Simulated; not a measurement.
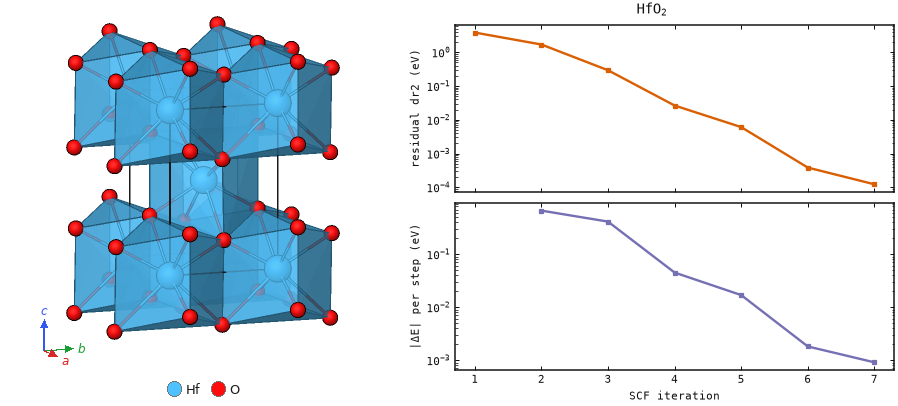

Beside the plot: the structure in its conventional cell.

The plot shows the SCF iterations of a calculation: density residual dr2, step-to-step change of the Harris–Foulkes energy.

HfO2 (6 atoms in the cell), run with an electronic-structure code.

```
crystal:
  lattice:
    - [3.604304784, 0.0, 0.0]
    - [0.0, 3.604304784, 0.0]
    - [0.0, 0.0, 5.2639672632]
  atoms:
    - { symbol: Hf, position: [0.5, 0.5, 0.5] }
    - { symbol: Hf, position: [0.0, 0.0, 0.0] }
    - { symbol: O, position: [-0.0386577331, 0.5, 0.678310719] }
    - { symbol: O, position: [0.5, 0.0, 0.8067479052] }
    - { symbol: O, position: [0.5, 0.0, 0.3067479052] }
    - { symbol: O, position: [0.0, 0.5, 0.1932520948] }
basis:
  ecutwfc: 420
kpoints:
  mp_grid: { grid: [6, 6, 4] }
hamiltonian:
  xc: pbe
  pseudopotentials: { kind: paw_fr }
scf:
  occupations: { method: gaussian, width: 0.05 }
output:
  forces: true
  eigenvalues: true
  stress: true
magnetization:
  noncollinear: true
  spin_orbit: true
```

Run as:
```bash
dft run input.yaml --threads 1 --pin off --max-ram 2560MiB --backend cpu --events-out ev --progress --plain --runs-dir out
```

Q: Did the calculation converge?

A: It did not finish: the time limit cut it off after 7 iterations. The residual is still falling at the last step (down to 1.2 × 10⁻⁴).

The run behind this (6 atoms in its input) was stopped at its time limit after 63 s of wall time on one thread of Arm Neoverse V2, with a peak memory of 0.87 GiB. The host was shared, and the program was a development build.
